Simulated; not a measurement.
**Run report: W12HS24, geometry relaxation (part 1 of 4)**

System: W12HS24 (defect cell, 37 atoms in the cell).
Method: DFT PBE, scalar-relativistic, plane waves, PAW, spin-polarised.

The structure derives from a Materials Project entry.

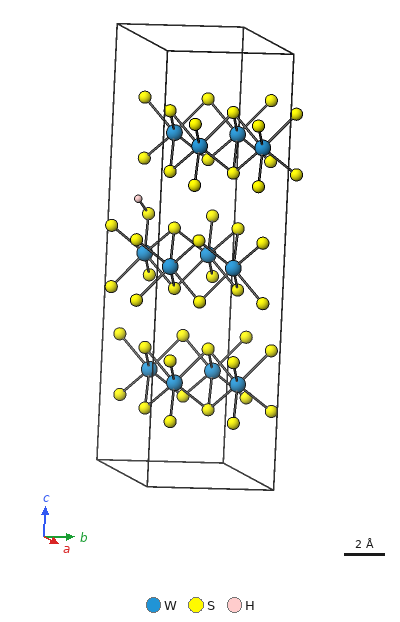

Figure 1. The starting structure (ball-and-stick view of the cell of the calculation, with the vacuum cut short, seen slightly off an axis; bonded neighbours outside the cell are drawn too). An atom can appear more than once, as a periodic image.

Input:
```yaml
crystal:
  lattice:
    - [-3.182954, -5.513038, 0.0]
    - [3.182954, -5.513038, 0.0]
    - [-1.591477, -2.756519, 28.532218]
  atoms:
    - { symbol: W, position: [0.837023, 0.666667, 0.659287] }
    - { symbol: W, position: [0.337023, 0.666667, 0.659287] }
    - { symbol: W, position: [0.837023, 0.166667, 0.659287] }
    - { symbol: W, position: [0.3328705334, 0.1662534494, 0.6590444489] }
    - { symbol: W, position: [0.890566, 0.333334, 0.885534] }
    - { symbol: W, position: [0.390566, 0.333334, 0.885534] }
    - { symbol: W, position: [0.890566, 0.833334, 0.885534] }
    - { symbol: W, position: [0.390566, 0.833334, 0.885534] }
    - { symbol: W, position: [0.616152, 0.333334, 0.434362] }
    - { symbol: W, position: [0.116152, 0.333334, 0.434362] }
    - { symbol: W, position: [0.616152, 0.833334, 0.434362] }
    - { symbol: W, position: [0.116152, 0.833334, 0.434362] }
    - { symbol: S, position: [0.696574, 0.666666, 0.940186] }
    - { symbol: S, position: [0.196574, 0.666666, 0.940186] }
    - { symbol: S, position: [0.696574, 0.166666, 0.940186] }
    - { symbol: S, position: [0.196574, 0.166666, 0.940186] }
    - { symbol: S, position: [0.922151, 0.666667, 0.489031] }
    - { symbol: S, position: [0.422151, 0.666667, 0.489031] }
    - { symbol: S, position: [0.922151, 0.166667, 0.489031] }
    - { symbol: S, position: [0.422151, 0.166667, 0.489031] }
    - { symbol: S, position: [0.9863107823, 0.3232273389, 0.7153048462], spin: 0.5 }
    - { symbol: S, position: [0.4812685343, 0.330592392, 0.7135063601] }
    - { symbol: S, position: [0.9853621237, 0.8304330325, 0.7141114018] }
    - { symbol: S, position: [0.4689022384, 0.8394057938, 0.7149004461], spin: 0.5 }
    - { symbol: S, position: [0.751243, 0.666666, 0.830848] }
    - { symbol: S, position: [0.251243, 0.666666, 0.830848] }
    - { symbol: S, position: [0.751243, 0.166666, 0.830848] }
    - { symbol: S, position: [0.2548938795, 0.1597472988, 0.830311727], spin: 0.5 }
    - { symbol: S, position: [0.976812, 0.666666, 0.37971] }
    - { symbol: S, position: [0.476812, 0.666666, 0.37971] }
    - { symbol: S, position: [0.976812, 0.166666, 0.37971] }
    - { symbol: S, position: [0.476812, 0.166666, 0.37971] }
    - { symbol: S, position: [0.531021, 0.333333, 0.604625] }
    - { symbol: S, position: [0.031021, 0.333333, 0.604625] }
    - { symbol: S, position: [0.531021, 0.833333, 0.604625] }
    - { symbol: S, position: [0.031021, 0.833333, 0.604625] }
    - { symbol: H, position: [0.1647367961, 0.1637651448, 0.7507751973], spin: 0.5 }
magnetization:
  spin_polarized: true
basis:
  ecutwfc: 420
  fft_grid_basis: typed
kpoints:
  mp_grid: { grid: [2, 2, 2] }
hamiltonian:
  xc: pbe
  pseudopotentials: { kind: paw }
scf:
  occupations: { method: gaussian, width: 0.05 }
output:
  forces: true
  stress: false
  eigenvalues: false
  bader: false
  write_density: false
  volumetric_format: npy
  populations: true
relax:
  adjacent_minimum: "off"
  max_steps: 30
  f_tol: 0.05
```

Machine: 4 threads of Arm Neoverse V1, 24 GiB of memory available, shared host.

Launched with:
```bash
dft run input.yaml --threads 4 --pin off --max-ram 10240MiB --backend cpu --events-out ev --progress --plain --runs-dir out
```

The program's output:
```
settings of this run that can trade accuracy for cost: output.eigenvalues: false. Do not mix this run's numbers with those of runs without the same settings; the input reference describes each key
Engine: dft, aarch64-unknown-linux-gnu
Pseudopotentials: kind: paw
Pseudopotential: W, paw, valence charge 14, recommended cutoff 420 eV (normal), W.paw
Pseudopotential: S, paw, valence charge 6, recommended cutoff 420 eV (normal), S.paw
Pseudopotential: H, paw, valence charge 1, recommended cutoff 420 eV (normal), H.paw
Functional definition: PBE
  parameter kappa = 0.804
  parameter beta = 0.06672455060314922
  exchange = pbe_x(kappa = kappa, mu = beta*pi^2/3)
  correlation = pbe_c(beta = beta)
Crystal: 37 atoms, lattice volume = 1001.352 Å³
Basis set: ecut = 420 eV, 19635 PW (Γ), exchange–correlation on 90×90×384 points (8 copies of the dense FFT grid, shifted against one another)
Bands: 195, of which v1, the nominal top of the filled ones, is band 157 counted from 1 (156 counted from 0)
Symmetry: 1 space group operations
Space group: P1 (ITA 1), of the structure as read, at distance tolerance 1.0e-4 Å
Magnetic group: BNS 1.1 (UNI 1), of the structure as read, at distance tolerance 1.0e-4 Å
k-points: 8
Non-local potential: W, projectors of the file, l = 0: 3, l = 1: 2, l = 2: 2, l = 3: 1
Non-local potential: S, projectors of the file, l = 0: 2, l = 1: 2, l = 2: 2
Non-local potential: H, projectors of the file, l = 0: 2, l = 1: 1
PAW form: soft (Blöchl's): semilocal exchange-correlation on the pseudo side does not see the compensation charge
PAW one-centre angular grid: W, 590 points (default); XC on 64 Gauss nodes
PAW one-centre angular grid: S, 110 points (default); XC on 64 Gauss nodes
PAW one-centre angular grid: H, 110 points (default); XC on 64 Gauss nodes
Starting moments: Σ|m| = 2 μB on 4 of 37 sites
Initial wavefunctions: pseudopotential atomic-orbital guess
Functional: x = pbe(κ = 0.804, μ = 0.2195149727645171), c = pbe(β = 0.06672455060314922)
SCF iter   1: F=—  HF=-146314.087039 eV  |F-HF|=—  |Δ(HF+E_count)|=         —  Δρ=1.91e-2 (↑1.88e-2 ↓1.91e-2)  dr2=1.60e1  dr2_m=1.31e-1  M=0.500 μB ∫|m|=0.726 μB  β_m=0.30  ethr=3.10e-3  ⟨swp⟩=7.2  Hψ=14376  notcnv=0
Mixer restart at iter 1: flushing history
preconditioner: auto → Resta (q_TF=auto, 2.248 Å⁻¹)  ε∞=4.9  [insulator: Δε(μ)=0.298 eV  Ē_g=8.740 eV  σ=0.050 eV  W_gap=1.00  n_scr=184 (ndim 8)  ℏωp=17.3 eV  f_vac=0.326  D(μ)=0.00/eV (n_scr^D=0)  ε∞_Penn≈4.9  vacuum switching on, ρ_ref=5.5e-3 e/Å³]
spin=Collinear: Resta preconditioning applied to the charge; magnetization (m = ρ↑ − ρ↓) channel mixes plain (no charge-response kernel on spin).
SCF iter   2: F=—  HF=-146311.962318 eV  |F-HF|=—  |Δ(HF+E_count)|=    2.12e0  Δρ=1.26e-2 (↑1.21e-2 ↓1.26e-2)  dr2=6.60e0  dr2_m=7.44e-2  M=0.500 μB ∫|m|=0.672 μB  β_m=0.51  ethr=3.10e-3  ⟨swp⟩=3.0  Hψ=5137  notcnv=0  defer=472
SCF iter   3: F=—  HF=-146311.353372 eV  |F-HF|=—  |Δ(HF+E_count)|=   6.09e-1  Δρ=4.53e-3 (↑4.15e-3 ↓4.53e-3)  dr2=7.01e-1  dr2_m=1.23e-2  M=0.500 μB ∫|m|=0.584 μB  β_m=0.57  ethr=2.11e-3  ⟨swp⟩=2.0  Hψ=4614  notcnv=0  defer=472
SCF iter   4: F=—  HF=-146311.431602 eV  |F-HF|=—  |Δ(HF+E_count)|=   7.82e-2  Δρ=1.42e-3 (↑1.29e-3 ↓1.42e-3)  dr2=1.08e-1  dr2_m=1.58e-3  M=0.497 μB ∫|m|=0.561 μB  β_m=0.70  ethr=2.24e-4  ⟨swp⟩=3.0  Hψ=5139  notcnv=0  defer=466
SCF iter   5: F=—  HF=-146311.449063 eV  |F-HF|=—  |Δ(HF+E_count)|=         —  Δρ=9.03e-4 (↑9.03e-4 ↓8.27e-4)  dr2=8.90e-2  dr2_m=2.54e-4  M=0.495 μB ∫|m|=0.557 μB  β_m=0.70  ethr=3.46e-5  ⟨swp⟩=2.6  Hψ=5569  notcnv=0  defer=460
SCF iter   6: F=—  HF=-146311.448524 eV  |F-HF|=—  |Δ(HF+E_count)|=   5.39e-4  Δρ=5.86e-4 (↑5.86e-4 ↓5.68e-4)  dr2=3.52e-2  dr2_m=2.41e-5  M=0.493 μB ∫|m|=0.556 μB  β_m=0.58  ethr=2.84e-5  ⟨swp⟩=2.4  Hψ=5082  notcnv=0  defer=458
SCF iter   7: F=—  HF=-146311.445437 eV  |F-HF|=—  |Δ(HF+E_count)|=   3.09e-3  Δρ=1.63e-4 (↑1.56e-4 ↓1.63e-4)  dr2=1.85e-3  dr2_m=6.50e-6  M=0.493 μB ∫|m|=0.557 μB  β_m=0.72  ethr=1.12e-5  ⟨swp⟩=2.1  Hψ=4205  notcnv=0  defer=458
SCF iter   8: F=—  HF=-146311.445900 eV  |F-HF|=—  |Δ(HF+E_count)|=   4.63e-4  Δρ=9.31e-5 (↑9.31e-5 ↓8.28e-5)  dr2=1.14e-3  dr2_m=2.01e-6  M=0.493 μB ∫|m|=0.557 μB  β_m=0.70  ethr=5.90e-7  ⟨swp⟩=2.4  Hψ=4999  notcnv=0  defer=458
SCF iter   9: F=—  HF=-146311.446049 eV  |F-HF|=—  |Δ(HF+E_count)|=   1.49e-4  Δρ=3.84e-5 (↑3.76e-5 ↓3.84e-5)  dr2=1.73e-4  dr2_m=9.84e-8  M=0.493 μB ∫|m|=0.557 μB  β_m=0.60  ethr=3.65e-7  ⟨swp⟩=2.0  Hψ=4476  notcnv=0  defer=458
SCF iter  10: F=—  HF=-146311.446035 eV  |F-HF|=—  |Δ(HF+E_count)|=   1.38e-5  Δρ=1.59e-5 (↑1.59e-5 ↓1.45e-5)  dr2=1.34e-5  dr2_m=1.41e-7  M=0.493 μB ∫|m|=0.558 μB  β_m=0.72  ethr=5.54e-8  ⟨swp⟩=2.0  Hψ=4388  notcnv=0  defer=458
SCF iter  11: F=-146311.446046 eV  HF=-146311.446048 eV  |F-HF|=2.06e-6  |Δ(HF+E_count)|=   1.34e-5  Δρ=6.60e-6 (↑6.60e-6 ↓5.73e-6)  dr2=3.59e-6  dr2_m=9.71e-9  M=0.493 μB ∫|m|=0.558 μB  ethr=4.29e-9  ⟨swp⟩=1.8  Hψ=8778  notcnv=0
SCF 1 converged in 11 iterations: F = -146311.446046 eV  dr2 = 3.59e-6
  greatest PAW one-centre occupation: 1.000 electrons in one spin orbital (limit 2), on the W atom at site 0 (counted from 0), in its partial waves of l = 0
relax step   1: F+E_penalty+E_count = -146311.44604641 eV  Δ(F+E_penalty+E_count) = +0.000e0 eV  max|allowed force component| = 8.801e-1 eV/Å  Δτ_max = 0.0000 Å  (11 SCF iters, dr2 threshold 6.25e-5 eV, accepted)
Initial density: handed on by an earlier stage of this run
Starting moments: Σ|m| = 2 μB on 4 of 37 sites; this step starts from the density that it was given
Initial wavefunctions: those handed on with the density
iter 1 solved again at ethr=2.05e-5 eV; its pass at ethr=3.10e-3 eV (dr2=6.42e-2 eV) is discarded
SCF iter   1: F=—  HF=-146311.644823 eV  |F-HF|=—  |Δ(HF+E_count)|=         —  Δρ=1.85e-3 (↑1.40e-3 ↓1.85e-3)  dr2=6.41e-2  dr2_m=6.46e-3  M=0.487 μB ∫|m|=0.562 μB  β_m=0.65  ethr=2.05e-5  ⟨swp⟩=2.0  Hψ=11115  notcnv=0  defer=482
preconditioner: auto → Resta (q_TF=auto, 2.248 Å⁻¹)  ε∞=5.2  [insulator: Δε(μ)=0.138 eV  Ē_g=8.419 eV  σ=0.050 eV  W_gap=0.95  n_scr=184 (ndim 8)  ℏωp=17.3 eV  f_vac=0.334  D(μ)=0.83/eV (n_scr^D=2)  ε∞_Penn≈5.2  vacuum switching on, ρ_ref=5.1e-3 e/Å³]
spin=Collinear: Resta preconditioning applied to the charge; magnetization (m = ρ↑ − ρ↓) channel mixes plain (no charge-response kernel on spin).
SCF iter   2: F=—  HF=-146311.657539 eV  |F-HF|=—  |Δ(HF+E_count)|=   1.27e-2  Δρ=9.28e-4 (↑6.65e-4 ↓9.28e-4)  dr2=2.83e-2  dr2_m=1.49e-3  M=0.482 μB ∫|m|=0.551 μB  β_m=0.51  ethr=2.05e-5  ⟨swp⟩=2.0  Hψ=4990  notcnv=0  defer=482
SCF iter   3: F=—  HF=-146311.658164 eV  |F-HF|=—  |Δ(HF+E_count)|=   6.25e-4  Δρ=5.44e-4 (↑4.31e-4 ↓5.44e-4)  dr2=8.15e-3  dr2_m=6.63e-4  M=0.480 μB ∫|m|=0.548 μB  β_m=0.52  ethr=9.05e-6  ⟨swp⟩=2.0  Hψ=4690  notcnv=0  defer=482
SCF iter   4: F=—  HF=-146311.659406 eV  |F-HF|=—  |Δ(HF+E_count)|=   1.24e-3  Δρ=1.09e-4 (↑9.09e-5 ↓1.09e-4)  dr2=3.84e-4  dr2_m=4.30e-5  M=0.476 μB ∫|m|=0.542 μB  β_m=0.52  ethr=2.60e-6  ⟨swp⟩=2.5  Hψ=4872  notcnv=0  defer=482
SCF iter   5: F=—  HF=-146311.659466 eV  |F-HF|=—  |Δ(HF+E_count)|=   5.99e-5  Δρ=5.12e-5 (↑5.12e-5 ↓4.88e-5)  dr2=6.11e-5  dr2_m=1.28e-5  M=0.474 μB ∫|m|=0.540 μB  β_m=0.66  ethr=1.23e-7  ⟨swp⟩=2.9  Hψ=4866  notcnv=0  defer=482
iter 6 did not close the SCF: its close was put off for a magnetic moment that had not settled (scf_convergence_deferred on its scf_iter line)
SCF iter   6: F=-146311.659494 eV  HF=-146311.659505 eV  |F-HF|=1.09e-5  |Δ(HF+E_count)|=   3.91e-5  Δρ=2.31e-5 (↑2.31e-5 ↓2.12e-5)  dr2=2.18e-5  dr2_m=2.44e-6  M=0.472 μB ∫|m|=0.536 μB  β_m=0.67  ethr=1.55e-8  ⟨swp⟩=4.8  Hψ=10480  notcnv=0
iter 7 did not close the SCF: its close was put off for a magnetic moment that had not settled (scf_convergence_deferred on its scf_iter line)
SCF iter   7: F=-146311.659506 eV  HF=-146311.659509 eV  |F-HF|=2.76e-6  |Δ(HF+E_count)|=   4.41e-6  Δρ=1.28e-5 (↑1.10e-5 ↓1.28e-5)  dr2=5.91e-6  dr2_m=7.40e-7  M=0.471 μB ∫|m|=0.535 μB  β_m=0.70  ethr=6.97e-9  ⟨swp⟩=2.0  Hψ=8450  notcnv=0
iter 8 did not close the SCF: its close was put off for a magnetic moment that had not settled (scf_convergence_deferred on its scf_iter line)
SCF iter   8: F=-146311.659511 eV  HF=-146311.659511 eV  |F-HF|=8.77e-8  |Δ(HF+E_count)|=   1.69e-6  Δρ=5.28e-6 (↑5.28e-6 ↓4.57e-6)  dr2=6.41e-7  dr2_m=1.74e-7  M=0.470 μB ∫|m|=0.534 μB  β_m=0.78  ethr=1.89e-9  ⟨swp⟩=1.0  Hψ=8050  notcnv=0
SCF iter   9: F=-146311.659511 eV  HF=-146311.659511 eV  |F-HF|=2.64e-7  |Δ(HF+E_count)|=   5.04e-7  Δρ=2.22e-6 (↑2.22e-6 ↓1.99e-6)  dr2=3.41e-7  dr2_m=2.46e-8  M=0.469 μB ∫|m|=0.533 μB  ethr=2.05e-10  ⟨swp⟩=1.0  Hψ=8998  notcnv=0
SCF 2 converged in 9 iterations: F = -146311.659511 eV  dr2 = 3.41e-7
relax step   2: F+E_penalty+E_count = -146311.65951116 eV  Δ(F+E_penalty+E_count) = -2.135e-1 eV  max|allowed force component| = 4.845e-1 eV/Å  Δτ_max = 0.1950 Å  (9 SCF iters, dr2 threshold 4.84e-5 eV, accepted)
[... from here on the SCF iterations and repeated set-up lines of each step are left out, up to the last step ...]
SCF 3 converged in 9 iterations: F = -146311.764623 eV  dr2 = 4.11e-7
relax step   3: F+E_penalty+E_count = -146311.76462306 eV  Δ(F+E_penalty+E_count) = -1.051e-1 eV  max|allowed force component| = 4.658e-1 eV/Å  Δτ_max = 0.1917 Å  (9 SCF iters, dr2 threshold 1.47e-5 eV, accepted)
SCF 4 converged in 7 iterations: F = -146311.865453 eV  dr2 = 1.46e-5
relax step   4: F+E_penalty+E_count = -146311.86545250 eV  Δ(F+E_penalty+E_count) = -1.008e-1 eV  max|allowed force component| = 1.861e-1 eV/Å  Δτ_max = 0.2000 Å  (7 SCF iters, dr2 threshold 6.58e-5 eV, accepted)
SCF 5 converged in 9 iterations: F = -146311.913298 eV  dr2 = 1.23e-6
relax step   5: F+E_penalty+E_count = -146311.91329763 eV  Δ(F+E_penalty+E_count) = -4.785e-2 eV  max|allowed force component| = 2.347e-1 eV/Å  Δτ_max = 0.1933 Å  (9 SCF iters, dr2 threshold 5.53e-6 eV, accepted)
SCF 6 converged in 9 iterations: F = -146311.958397 eV  dr2 = 1.30e-6
relax step   6: F+E_penalty+E_count = -146311.95839656 eV  Δ(F+E_penalty+E_count) = -4.510e-2 eV  max|allowed force component| = 1.515e-1 eV/Å  Δτ_max = 0.1783 Å  (9 SCF iters, dr2 threshold 8.79e-6 eV, accepted)
SCF 7 converged in 9 iterations: F = -146311.987263 eV  dr2 = 8.71e-6
relax step   7: F+E_penalty+E_count = -146311.98726297 eV  Δ(F+E_penalty+E_count) = -2.887e-2 eV  max|allowed force component| = 1.501e-1 eV/Å  Δτ_max = 0.1951 Å  (9 SCF iters, dr2 threshold 9.57e-6 eV, accepted)
SCF 8 converged in 9 iterations: F = -146311.998149 eV  dr2 = 1.78e-6
relax step   8: F+E_penalty+E_count = -146311.99814943 eV  Δ(F+E_penalty+E_count) = -1.089e-2 eV  max|allowed force component| = 4.192e-2 eV/Å  Δτ_max = 0.1728 Å  (9 SCF iters, dr2 threshold 9.39e-6 eV, accepted)
SCF 9 converged in 5 iterations: F = -146311.998150 eV  dr2 = 1.27e-8
relax step   9: F+E_penalty+E_count = -146311.99815038 eV  Δ(F+E_penalty+E_count) = -9.445e-7 eV  max|allowed force component| = 4.189e-2 eV/Å  Δτ_max = 0.0000 Å  (5 SCF iters, accepted)
SCF 10 converged in 11 iterations: F = -146312.001116 eV  dr2 = 8.33e-8
relax step  10: F+E_penalty+E_count = -146312.00111589 eV  Δ(F+E_penalty+E_count) = -2.966e-3 eV  max|allowed force component| = 5.055e-2 eV/Å  Δτ_max = 0.1359 Å  (11 SCF iters, accepted)
SCF 11 converged in 9 iterations: F = -146312.002125 eV  dr2 = 8.54e-7
relax step  11: F+E_penalty+E_count = -146312.00212512 eV  Δ(F+E_penalty+E_count) = -1.009e-3 eV  max|allowed force component| = 3.910e-2 eV/Å  Δτ_max = 0.0894 Å  (9 SCF iters, dr2 threshold 2.55e-6 eV, accepted)
iter 1 solved again at ethr=2.72e-10 eV; its pass at ethr=3.10e-3 eV (dr2=8.52e-7 eV) is discarded
SCF iter   1: F=—  HF=-146312.002126 eV  |F-HF|=—  |Δ(HF+E_count)|=         —  Δρ=3.03e-6 (↑3.03e-6 ↓2.88e-6)  dr2=8.52e-7  dr2_m=2.72e-10  M=0.500 μB ∫|m|=0.570 μB  β_m=0.65  ethr=2.72e-10  ⟨swp⟩=1.2  Hψ=7332  notcnv=0  defer=452
preconditioner: auto → Resta (q_TF=auto, 2.248 Å⁻¹)  ε∞=5.2  [insulator: Δε(μ)=0.241 eV  Ē_g=8.400 eV  σ=0.050 eV  W_gap=1.00  n_scr=184 (ndim 8)  ℏωp=17.3 eV  f_vac=0.339  D(μ)=0.03/eV (n_scr^D=0)  ε∞_Penn≈5.2  vacuum switching on, ρ_ref=5.1e-3 e/Å³]
spin=Collinear: Resta preconditioning applied to the charge; magnetization (m = ρ↑ − ρ↓) channel mixes plain (no charge-response kernel on spin).
SCF iter   2: F=—  HF=-146312.002126 eV  |F-HF|=—  |Δ(HF+E_count)|=   7.13e-8  Δρ=2.23e-6 (↑2.23e-6 ↓2.12e-6)  dr2=5.64e-7  dr2_m=2.15e-10  M=0.500 μB ∫|m|=0.570 μB  β_m=0.38  ethr=2.72e-10  ⟨swp⟩=2.0  Hψ=5158  notcnv=0  defer=452
SCF iter   3: F=-146312.002126 eV  HF=-146312.002126 eV  |F-HF|=2.19e-8  |Δ(HF+E_count)|=   6.11e-8  Δρ=9.19e-7 (↑9.19e-7 ↓8.54e-7)  dr2=6.73e-8  dr2_m=6.55e-11  M=0.500 μB ∫|m|=0.570 μB  ethr=3.19e-11  ⟨swp⟩=3.0  Hψ=10501  notcnv=0
SCF 12 converged in 3 iterations: F = -146312.002126 eV  dr2 = 6.73e-8
relax step  12: F+E_penalty+E_count = -146312.00212565 eV  Δ(F+E_penalty+E_count) = -5.284e-7 eV  max|allowed force component| = 3.917e-2 eV/Å  Δτ_max = 0.0000 Å  (3 SCF iters, accepted)
```

Timing: the run behind this (37 atoms in its input) took 15 min (wall time) on 4 threads of Arm Neoverse V1. The machine was shared, and the program was a development build.
